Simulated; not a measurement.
# Light absorbed by a sheet of CuAlTe₂

A sheet of CuAlTe₂, a = 4.111 Å in the plane. Its cell was built from a single layer of CuFeTe₂, with all Fe replaced by Al. The response was computed with PBE, from independent transitions between the bands, on a mesh of 12 × 12 × 1 k-points, with Gaussian lines of 0.08 eV full width, widened afterwards by a Gaussian of 0.20 eV. The curve is for a free sheet in a vacuum, with light falling on it at a right angle.

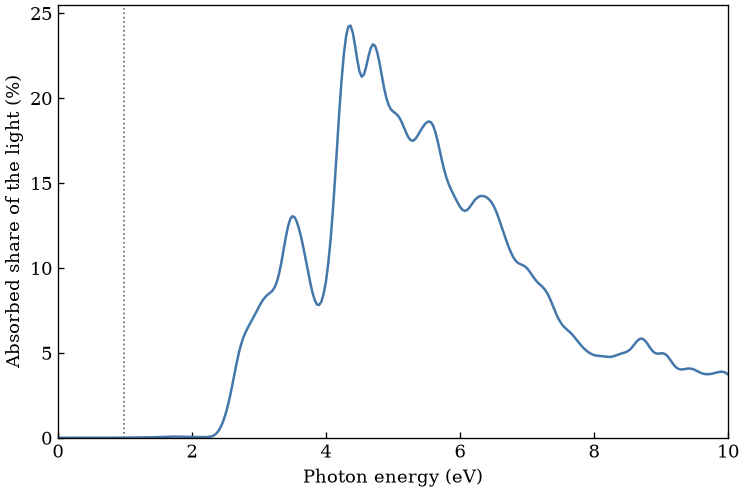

The dotted line marks the smallest vertical gap on the mesh, 0.98 eV. Absorption sets in only near 2.4 eV, since the transitions below are too weak for a field in the plane. In the range drawn absorption is strongest at 4.4 eV, where the sheet takes up 24.3 % of the light. The first maximum lies at 3.5 eV with 13.1 %. At 2 eV it absorbs 0.0 %.

The attraction between electron and hole, which binds excitons especially strongly in sheets, is left out. Local fields are left out too. PBE as a rule gives too small a gap, while the missing spin–orbit coupling, sizeable for Te, as a rule widens it. Whether the sheet is stable in this form isn't tested.

The run (SCF and optical response, PBE, AlCuTe2, 4 atoms, k-mesh 7×7×1, cutoff 420 eV, dense mesh 12×12×1) took 28 s on 4 threads of Intel Xeon 6975P-C (Granite Rapids), shared host.
